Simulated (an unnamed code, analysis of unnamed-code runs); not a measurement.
**The vacancy V_F in ScOF (P2_1/c) at charge +1**

How does the lattice of ScOF (P2_1/c) respond to V_F at charge +1, and which states lie at the filling edge? The model is a cell of 48 host atoms with 1 F taken out.

Program: the unnamed code. Level of theory: plane-wave PAW DFT, LDA; relaxation and single points of a defect supercell at fixed charge in a uniform background. Results are calculated unless marked as measured.

## (1) The structure

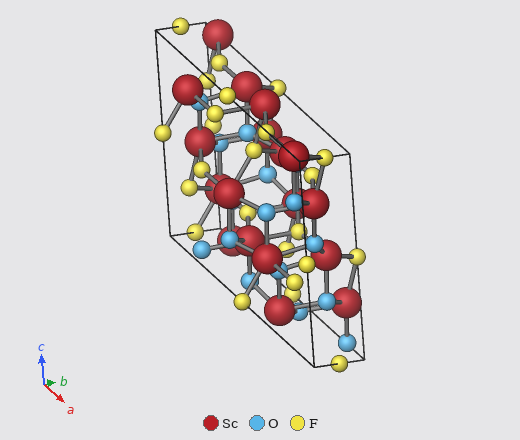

Start, viewed slightly off an axis; scandium red, oxygen blue, fluorine yellow. Bonds to atoms that aren't drawn are left out. Some periodic images of atoms are drawn too.

The cell holds 47 atoms: 16 Sc, 16 O and 15 F. Its edges and angles: a = 9.350 Å, b = 8.304 Å, c = 9.350 Å, α = 109.8°, β = 114.4°, γ = 108.8°. It derives from ScOF (space group P2_1/c). Nearest the centre at fractional (0.492, 0.800, 0.634): Sc11 at 2.10 Å, Sc14 at 2.15 Å, Sc1 at 2.22 Å, O21 at 2.52 Å, F43 at 2.53 Å, F46 at 2.69 Å, F45 at 2.69 Å, F37 at 2.73 Å. The cell carries charge +1.

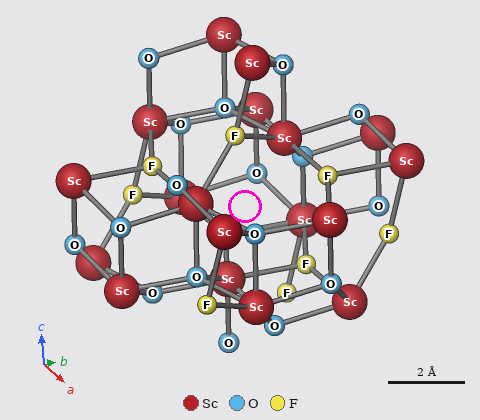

The atoms within 5 Å of the centre. A ring marks the centre wherever it is empty.

Screening for the image-charge correction: ε∞ = principal values (3.32, 3.97, 4.06), ε0 = principal values (9.11, 14.46, 15.47), from a response run on this crystal (DFPT, PBEsol) at that run's own cell.

The cell's shortest repeat is 8.3 Å.

## (2) Geometry, LDA

Each atom starts 0.08 Å or so off its site in a random direction. Forces are taken at the zone centre alone. The cell holds 1 electron fewer than the neutral one, with a uniform background that keeps it neutral on the whole.

qp1.relax_smeared/input.yaml

```yaml
crystal:
  lattice:
    - [-5.9865333, 5.06681569, 5.09065811]
    - [4.1971441, -5.06681569, 5.0671011]
    - [5.9865333, 5.06681569, -5.09065811]
  atoms:
    - { symbol: Sc, position: [0.3795002, 0.49036002, 0.58164504] }
    - { symbol: Sc, position: [0.3795002, 0.99036002, 0.08164504] }
    - { symbol: Sc, position: [0.8795002, 0.49036002, 0.08164504] }
    - { symbol: Sc, position: [0.8795002, 0.99036002, 0.58164504] }
    - { symbol: Sc, position: [0.09128502, 0.25963998, 0.13914018] }
    - { symbol: Sc, position: [0.09128502, 0.75963998, 0.63914018] }
    - { symbol: Sc, position: [0.59128502, 0.25963998, 0.63914018] }
    - { symbol: Sc, position: [0.59128502, 0.75963998, 0.13914018] }
    - { symbol: Sc, position: [0.1204998, 0.00963998, 0.41835496] }
    - { symbol: Sc, position: [0.1204998, 0.50963998, 0.91835496] }
    - { symbol: Sc, position: [0.6204998, 0.00963998, 0.91835496] }
    - { symbol: Sc, position: [0.6204998, 0.50963998, 0.41835496] }
    - { symbol: Sc, position: [0.40871498, 0.24036002, 0.86085982] }
    - { symbol: Sc, position: [0.40871498, 0.74036002, 0.36085982] }
    - { symbol: Sc, position: [0.90871498, 0.24036002, 0.36085982] }
    - { symbol: Sc, position: [0.90871498, 0.74036002, 0.86085982] }
    - { symbol: O, position: [0.37908603, 0.27855367, 0.64574023] }
    - { symbol: O, position: [0.37908603, 0.77855367, 0.14574023] }
    - { symbol: O, position: [0.87908603, 0.27855367, 0.14574023] }
    - { symbol: O, position: [0.87908603, 0.77855367, 0.64574023] }
    - { symbol: O, position: [0.36718656, 0.47144633, 0.35053235] }
    - { symbol: O, position: [0.36718656, 0.97144633, 0.85053235] }
    - { symbol: O, position: [0.86718656, 0.47144633, 0.85053235] }
    - { symbol: O, position: [0.86718656, 0.97144633, 0.35053235] }
    - { symbol: O, position: [0.12091397, 0.22144633, 0.35425977] }
    - { symbol: O, position: [0.12091397, 0.72144633, 0.85425977] }
    - { symbol: O, position: [0.62091397, 0.22144633, 0.85425977] }
    - { symbol: O, position: [0.62091397, 0.72144633, 0.35425977] }
    - { symbol: O, position: [0.13281344, 0.02855367, 0.64946765] }
    - { symbol: O, position: [0.13281344, 0.52855367, 0.14946765] }
    - { symbol: O, position: [0.63281344, 0.02855367, 0.14946765] }
    - { symbol: O, position: [0.63281344, 0.52855367, 0.64946765] }
    - { symbol: F, position: [0.49153777, 0.30013395, 0.13429603] }
    - { symbol: F, position: [0.49153777, 0.80013395, 0.63429603] }
    - { symbol: F, position: [0.99153777, 0.30013395, 0.63429603] }
    - { symbol: F, position: [0.99153777, 0.80013395, 0.13429603] }
    - { symbol: F, position: [0.33416209, 0.44986605, 0.94140382] }
    - { symbol: F, position: [0.33416209, 0.94986605, 0.44140382] }
    - { symbol: F, position: [0.83416209, 0.44986605, 0.44140382] }
    - { symbol: F, position: [0.83416209, 0.94986605, 0.94140382] }
    - { symbol: F, position: [0.00846223, 0.19986605, 0.86570397] }
    - { symbol: F, position: [0.00846223, 0.69986605, 0.36570397] }
    - { symbol: F, position: [0.50846223, 0.19986605, 0.36570397] }
    - { symbol: F, position: [0.50846223, 0.69986605, 0.86570397] }
    - { symbol: F, position: [0.16583791, 0.05013395, 0.05859618] }
    - { symbol: F, position: [0.16583791, 0.55013395, 0.55859618] }
    - { symbol: F, position: [0.66583791, 0.05013395, 0.55859618] }
    - { symbol: F, position: [0.66583791, 0.55013395, 0.05859618] }
  supercell: [1, 1, 1]
  defects: [{ vacancy: 33 }]
total_charge: 1
basis:
  ecutwfc: 420
  xc_grid: 2
hamiltonian:
  xc: lda
kpoints:
  mp_grid: { grid: [1, 1, 1] }
scf:
  occupations: { method: fermi_dirac, width: 0.01 }
  max_iter: 100
output:
  forces: true
  charged_corrections:
    epsilon: [[3.33, 0.0, -0.09], [0.0, 4.06, 0.0], [-0.09, 0.0, 3.96]]
    static_epsilon: [[9.23, 0.0, -0.78], [0.0, 15.47, 0.0], [-0.78, 0.0, 14.34]]
relax:
  f_tol: 0.01
  max_steps: 80
  random_displacement: { amplitude: 0.08, seed: 7 }
checkpoint:
  write: "../qp1.relax_smeared.run"
  compress: false
  write_wavefunctions: true
  write_every: 100000
```

Command:

```console
> dft run input.yaml --threads 4 --pin off --max-ram 7536MiB --backend cpu --events-out ev --progress --plain --runs-dir out
```

Numbers of over 12 decimals in the logs are rounded to 6 here.

Log:

```text
[... repeated set-up lines and file paths are left out, and long positions are rounded to six places ...]
Engine: dft, x86_64-unknown-linux-gnu
Pseudopotentials: kind: paw
Pseudopotential: Sc, paw, valence charge 11, recommended cutoff 420 eV (normal), Sc.paw
Pseudopotential: O, paw, valence charge 6, recommended cutoff 420 eV (normal), O.paw
Pseudopotential: F, paw, valence charge 7, recommended cutoff 420 eV (normal), F.paw
Functional definition: SPW92
  exchange = slater_x
  correlation = pw_c
Crystal: 47 atoms, lattice volume = 523.915 Å³
Basis set: ecut = 420 eV, 10199 PW (Γ), exchange–correlation on 128×120×128 points (8 copies of the dense FFT grid, shifted against one another)
Bands: 235, of which v1, the nominal top of the filled ones, is band 188 counted from 1 (187 counted from 0)
Symmetry: 1 space group operations
k-points: 1
Non-local potential: Sc, projectors of the file, l = 0: 3, l = 1: 2, l = 2: 3, l = 3: 1
Non-local potential: O, projectors of the file, l = 0: 2, l = 1: 2, l = 2: 1
Non-local potential: F, projectors of the file, l = 0: 2, l = 1: 2, l = 2: 1
PAW form: soft (Blöchl's): semilocal exchange-correlation on the pseudo side does not see the compensation charge
PAW frozen core: Sc, regenerated for the run's functional, and the local potential with it (the file was generated under x = pbe(κ = 0.804, μ = 0.219515), c = pbe(β = 0.066725))
PAW frozen core: O, regenerated for the run's functional, and the local potential with it (the file was generated under x = pbe(κ = 0.804, μ = 0.219515), c = pbe(β = 0.066725))
PAW frozen core: F, regenerated for the run's functional, and the local potential with it (the file was generated under x = pbe(κ = 0.804, μ = 0.219515), c = pbe(β = 0.066725))
PAW one-centre angular grid: Sc, 590 points (default); XC on 64 Gauss nodes
PAW one-centre angular grid: O, 110 points (default); XC on 64 Gauss nodes
PAW one-centre angular grid: F, 110 points (default); XC on 64 Gauss nodes
Initial density: superposition of atomic densities (neutral atoms scaled as one to the charged cell's electrons: chi_scale 0, normalization atom), corrected by the library's trained network
Initial wavefunctions: pseudopotential atomic-orbital guess
Functional: x = slater, c = lda
SCF iter   1: F=—  HF=-54321.577060 eV  |F-HF|=—  |Δ(HF+E_count)|=         —  Δρ=1.56e-2  dr2=1.44e0  ethr=1.77e-3  ⟨swp⟩=5.0  Hψ=839  notcnv=0  defer=23
preconditioner: auto → Resta (q_TF=auto, 2.582 Å⁻¹)  ε∞=4.0  [insulator: Δε(μ)=2.743 eV  Ē_g=17.481 eV  σ=0.010 eV  W_gap=1.00  n_scr=152 (ndim 8)  ℏωp=30.1 eV  f_vac=0.065  D(μ)=0.00/eV (n_scr^D=0)  ε∞_Penn≈4.0]
SCF iter   2: F=—  HF=-54321.272913 eV  |F-HF|=—  |Δ(HF+E_count)|=   3.04e-1  Δρ=6.40e-3  dr2=2.19e-1  ethr=3.84e-4  ⟨swp⟩=3.0  Hψ=385  notcnv=0  defer=41
SCF iter   3: F=—  HF=-54321.234864 eV  |F-HF|=—  |Δ(HF+E_count)|=   3.80e-2  Δρ=2.72e-3  dr2=7.69e-2  ethr=5.83e-5  ⟨swp⟩=3.0  Hψ=299  notcnv=0  defer=41
SCF iter   4: F=—  HF=-54321.224411 eV  |F-HF|=—  |Δ(HF+E_count)|=   1.05e-2  Δρ=1.96e-3  dr2=2.84e-2  ethr=2.05e-5  ⟨swp⟩=3.0  Hψ=376  notcnv=0  defer=41
SCF iter   5: F=—  HF=-54321.219613 eV  |F-HF|=—  |Δ(HF+E_count)|=   4.80e-3  Δρ=4.50e-4  dr2=2.68e-3  ethr=7.56e-6  ⟨swp⟩=3.0  Hψ=297  notcnv=0  defer=41
SCF iter   6: F=—  HF=-54321.219766 eV  |F-HF|=—  |Δ(HF+E_count)|=   1.53e-4  Δρ=2.03e-4  dr2=2.71e-4  ethr=7.13e-7  ⟨swp⟩=2.0  Hψ=372  notcnv=0  defer=41
SCF iter   7: F=—  HF=-54321.221129 eV  |F-HF|=—  |Δ(HF+E_count)|=   1.36e-3  Δρ=1.01e-4  dr2=4.65e-5  ethr=7.19e-8  ⟨swp⟩=2.0  Hψ=408  notcnv=0  defer=41
SCF iter   8: F=—  HF=-54321.221127 eV  |F-HF|=—  |Δ(HF+E_count)|=   1.44e-6  Δρ=3.09e-5  dr2=4.71e-6  ethr=1.24e-8  ⟨swp⟩=2.0  Hψ=303  notcnv=0  defer=41
SCF iter   9: F=-54321.221128 eV  HF=-54321.221128 eV  |F-HF|=9.77e-8  |Δ(HF+E_count)|=   1.25e-6  Δρ=8.99e-6  dr2=4.21e-7  ethr=6.65e-10  ⟨swp⟩=4.0  Hψ=600  notcnv=0
SCF 1 converged in 9 iterations: F = -54321.221128 eV  dr2 = 4.21e-7
  greatest PAW one-centre occupation: 0.998 electrons in one spin orbital (limit 2), on the Sc atom at site 15 (counted from 0), in its partial waves of l = 0
relax step   1: F+E_penalty+E_count = -54321.22112830 eV  Δ(F+E_penalty+E_count) = +0.000e0 eV  max|allowed force component| = 2.589e0 eV/Å  Δτ_max = 0.0000 Å  (9 SCF iters, dr2 threshold 2.50e-6 eV, accepted)
[... the SCF cycles and remarks between the steps are left out from here to the last step ...]
relax step   2: F+E_penalty+E_count = -54323.31758438 eV  Δ(F+E_penalty+E_count) = -2.096e0 eV  max|allowed force component| = 1.065e0 eV/Å  Δτ_max = 0.1682 Å  (7 SCF iters, dr2 threshold 1.00e-4 eV, accepted)
relax step   3: F+E_penalty+E_count = -54323.90080280 eV  Δ(F+E_penalty+E_count) = -5.832e-1 eV  max|allowed force component| = 1.028e-1 eV/Å  Δτ_max = 0.1725 Å  (6 SCF iters, dr2 threshold 7.09e-5 eV, accepted)
relax step   4: F+E_penalty+E_count = -54323.91310505 eV  Δ(F+E_penalty+E_count) = -1.230e-2 eV  max|allowed force component| = 5.421e-2 eV/Å  Δτ_max = 0.0456 Å  (7 SCF iters, dr2 threshold 6.60e-7 eV, accepted)
relax step   5: F+E_penalty+E_count = -54323.91401792 eV  Δ(F+E_penalty+E_count) = -9.129e-4 eV  max|allowed force component| = 6.120e-3 eV/Å  Δτ_max = 0.0049 Å  (6 SCF iters, dr2 threshold 1.84e-7 eV, accepted)
iter 1 solved again at ethr=1.54e-11 eV; its pass at ethr=3.10e-3 eV (dr2=5.80e-8 eV) is discarded
SCF iter   1: F=—  HF=-54323.914018 eV  |F-HF|=—  |Δ(HF+E_count)|=         —  Δρ=4.03e-6  dr2=5.77e-8  ethr=1.54e-11  ⟨swp⟩=1.0  Hψ=655  notcnv=0  defer=43
SCF iter   2: F=-54323.914018 eV  HF=-54323.914018 eV  |F-HF|=1.80e-9  |Δ(HF+E_count)|=   9.89e-9  Δρ=1.20e-6  dr2=9.57e-9  ethr=1.53e-11  ⟨swp⟩=4.0  Hψ=551  notcnv=0
SCF 6 converged in 2 iterations: F = -54323.914018 eV  dr2 = 9.57e-9
relax step   6: F+E_penalty+E_count = -54323.91401795 eV  Δ(F+E_penalty+E_count) = -2.603e-8 eV  max|allowed force component| = 6.153e-3 eV/Å  Δτ_max = 0.0000 Å  (2 SCF iters, accepted)
NSCF: frozen V_eff on 1 k-points
the band table was solved once a step of the walk had ended and its energy, with any forces and stress, was formed, with the checks that follow a solve (985 applications of the Hamiltonian). They found nothing against the state; [...]
SCF converged after 2 iterations
Free energy (F): -54323.914018 eV
Harris-Foulkes:  -54323.914018 eV  (|F-HF|=1.80e-9)
Internal energy: -54323.914018 eV  (E = F + TS)
E sigma→0 (E₀):  -54323.914018 eV
Fermi energy:    9.721006 eV
--- Per-component energies (eV) ---
  E_band       = -2760.847600
  E_kinetic    = 10114.502869
  E_local      = -25970.211509  (includes V_loc(G=0)·N_el)
  E_nonlocal   = 3240.297903
  E_hartree    = 9201.299748
  E_xc         = -4018.660496
  E_vxc        = -5114.084031  (∫ρ·V_xc dr)
  E_paw        = -19706.531430  (= ΣΔE_a)
  E_vpaw       = -3434.022296  (= ΣTr[D̂ρ^β])
  E_aug_tail   = 0.071305  (compensation charges beyond the density's cutoff)
  E_ewald      = -27192.810693
  E_core_change = 8.128284  (= ΣΔE_core)
  E_smearing   = -0.000000  (= −TS)
  E_closure    = -0.000000  (closes the sum)
  E_deformation_potential = 18.274977  (in the stress; not in F)
  Σ components = -54323.914018   (vs F -54323.914018, Δ=0.00e0)
--- Forces (eV/Å), atoms counted from 1 ---
  atom   1  Sc    -0.00080108    -0.00159497    -0.00248116
  atom   2  Sc    -0.00254132    -0.00110224     0.00160736
  [... 8 atoms left out ...]
  atom  11  Sc     0.00159313     0.00110099     0.00120438
  [... 2 atoms left out ...]
  atom  14  Sc    -0.00190086    -0.00052911     0.00167633
  [... 6 atoms left out ...]
  atom  21  O     -0.00064198     0.00068216    -0.00015622
  [... 5 atoms left out ...]
  atom  27  O     -0.00030236     0.00032869    -0.00164898
  [... 9 atoms left out ...]
  atom  37  F     -0.00108875     0.00017649     0.00096218
  [... 1 atom left out ...]
  atom  39  F     -0.00093241     0.00112791    -0.00053236
  [... 3 atoms left out ...]
  atom  43  F     -0.00027475     0.00129816    -0.00042053
  [... 1 atom left out ...]
  atom  45  F     -0.00113288     0.00044186    -0.00035434
  atom  46  F      0.00038543     0.00081257    -0.00189742
  [... 1 atom left out ...]
  max |Σ_I F_I| component: 3.34e-5 eV/Å
--- Charged-cell corrections in eV (Makov–Payne, q = +1.000 e, ε = [[9.230, 0.000, -0.780], [0.000, 15.470, 0.000], [-0.780, 0.000, 14.340]]) ---
  F (periodic)     = -54323.914018  (uncorrected; the corrections below are reported, never added to it)
  E_corr1          = +0.202792  (monopole, q²α_M/2ε̄L, of the cell on which ε is isotropic)
  F Makov-Payne    = -54323.711226  (F + E_corr1; no measured alignment; for a localised charge, not one spread in a band: unchecked)
  no potential alignment in this run, which stands beside a crystal: run the host's input off dft write-host-input, and read the two finished runs by dft place-levels (neither reads a slab, a wire or a sheet, whose cell leaves a vacuum)
--- Band table (eV) ---
  k-point 0: bands = ["-39.0638", "-38.9969", "-38.9764", "-38.9479", [... 227 left out ...] "14.0583", "14.1223", "14.1334", "14.1968"]
--- Relaxed structure (6 steps of the walk, 6 accepted, 0 SCFs on fresh bases) ---
  F+E_penalty+E_count = -54323.91401795 eV   max|allowed force component| = 6.153e-3 eV/Å
  atoms:
    - { symbol: Sc, position: [0.372643, 0.474117, 0.584390] }
    - { symbol: Sc, position: [0.374792, 0.991930, 0.078717] }
    [... 8 atoms left out ...]
    - { symbol: Sc, position: [0.631503, 0.025496, 0.938047] }
    [... 2 atoms left out ...]
    - { symbol: Sc, position: [0.403681, 0.741587, 0.342855] }
    [... 6 atoms left out ...]
    - { symbol: O, position: [0.372834, 0.502376, 0.376629] }
    [... 5 atoms left out ...]
    - { symbol: O, position: [0.622277, 0.220322, 0.857000] }
    [... 9 atoms left out ...]
    - { symbol: F, position: [0.333637, 0.939655, 0.446043] }
    [... 1 atom left out ...]
    - { symbol: F, position: [0.827554, 0.955536, 0.930037] }
    [... 3 atoms left out ...]
    - { symbol: F, position: [0.513937, 0.715824, 0.854676] }
    [... 1 atom left out ...]
    - { symbol: F, position: [0.170958, 0.552212, 0.564077] }
    - { symbol: F, position: [0.658977, 0.031655, 0.573776] }
    [... 1 atom left out ...]
```

Run time: 9.5 s. Hardware: 4 threads of Intel Xeon 6975P-C (Granite Rapids), shared host; peak memory 0.88 GiB.

Relaxation path:

| step | energy less that of the first step (eV) | largest force component (eV/Å) |
| --- | --- | --- |
| 1 | 0.0000 | 2.5893 |
| 2 | -2.0965 | 1.0649 |
| 3 | -2.6797 | 0.1028 |
| 4 | -2.6920 | 0.0542 |
| 5 | -2.6929 | 0.0061 |
| 6 | -2.6929 | 0.0062 |

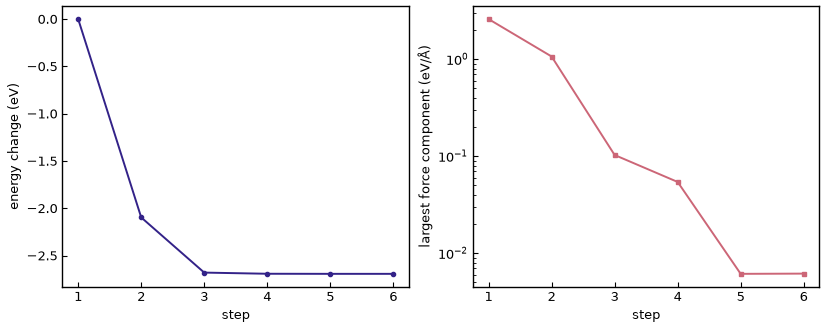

Energy and largest force along the relaxation.

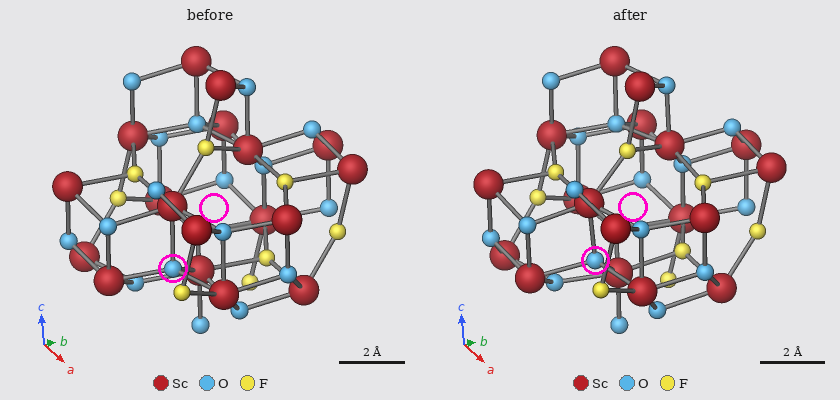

Before and after: the atoms that start within 5 Å of the centre. O21, which moves most, is ringed if it is among them. A ring with no atom in it marks the empty centre.

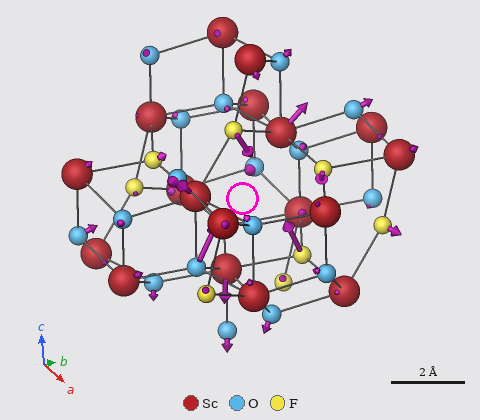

Displacements in the relaxation from the typed sites near the centre, exaggerated, the mean shift taken out; the longest in the cell stands for 0.25 Å. A ring marks the centre wherever it is empty.

The atoms that moved most (Å, from the sites as typed, ahead of the random displacement, the mean shift of all atoms taken out):

```
atom      dx      dy      dz  length
 O21   0.247   0.016   0.059   0.254
 F46   0.049   0.148  -0.200   0.253
 F43  -0.037  -0.097   0.171   0.200
 F36  -0.080  -0.101   0.099   0.163
Sc14  -0.078  -0.111   0.078   0.156
Sc11   0.113   0.087   0.042   0.149
 Sc1  -0.016   0.074  -0.125   0.146
 F39  -0.010  -0.108   0.059   0.123
```

The largest force component ends at 0.0062 eV/Å, within the tolerance of 0.01 eV/Å. The energy fell by 2.69 eV, counted from the randomly displaced start.

Neighbours of the ideal centre at the end:

| atom | distance (Å) |
| --- | --- |
| Sc11 | 2.243 |
| O21 | 2.266 |
| Sc14 | 2.309 |
| F43 | 2.345 |
| Sc1 | 2.358 |
| F46 | 2.449 |
| F37 | 2.638 |
| F39 | 2.642 |
| F45 | 2.672 |

(Part 1 of 2 ends here.)

[Logs are printed without paths, hosts, clocks, repeated set-up lines and the standing remarks that a program may print on its own settings, such as how far it seeks lower states.]

[Hosts, paths, dates, database ids (printed as entryN), source tags and the programs' standing remarks are cut or masked in the printed files.]

[A defect's name tells the site on which it was built; relaxed atoms can leave that site.]

[For some hosts the program warned that the k-mesh of the response run may be too coarse for force constants and the static dielectric constant; such warnings are not shown here.]
